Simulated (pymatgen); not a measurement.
# Two forms of K₂FeF₅ told apart by their powder lines

K₂FeF₅ is shown here in two structures: monoclinic C2/m with a = 13.092 Å, b = 5.731 Å, c = 7.311 Å and β = 118.2°, and orthorhombic Pnma with a = 7.396 Å, b = 5.678 Å and c = 11.544 Å. Both X-ray powder patterns were calculated from the crystal structure from 2° to 35° for Cu Kα₁ radiation (1.5406 Å) (kinematic theory, neutral, spherical atoms, B factors of 0.8 to 0.9 Å²). Lines under 0.5 % of the strongest are left out.

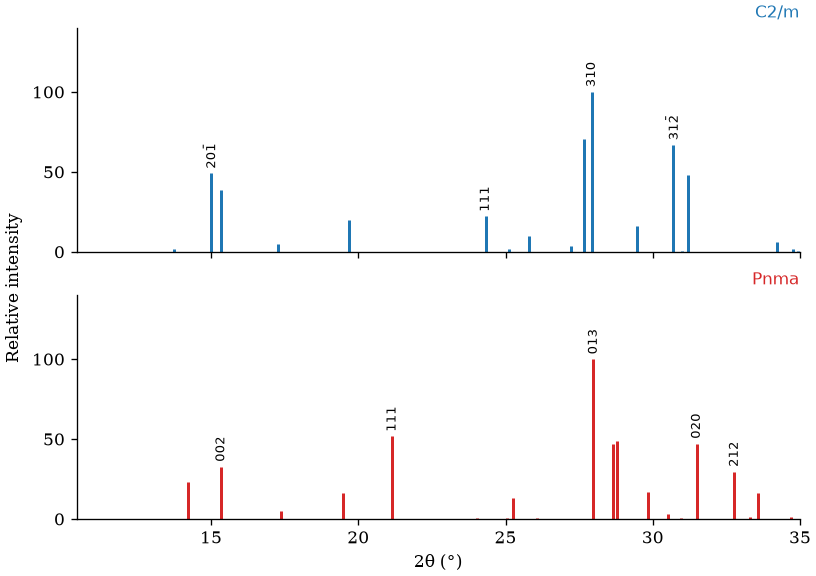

A line at 21.16° (52 %) points to Pnma: C2/m has none within 0.6° of it. Both take about 15.1 Å³ an atom, so the density would hardly tell them apart. The simulation doesn't tell which of the two is stable.

What the underlying runs cost (pymatgen, X-ray powder pattern, K2FeF5): 2 runs, 1.3 s each, on 1 thread of Arm Neoverse V2, shared host.
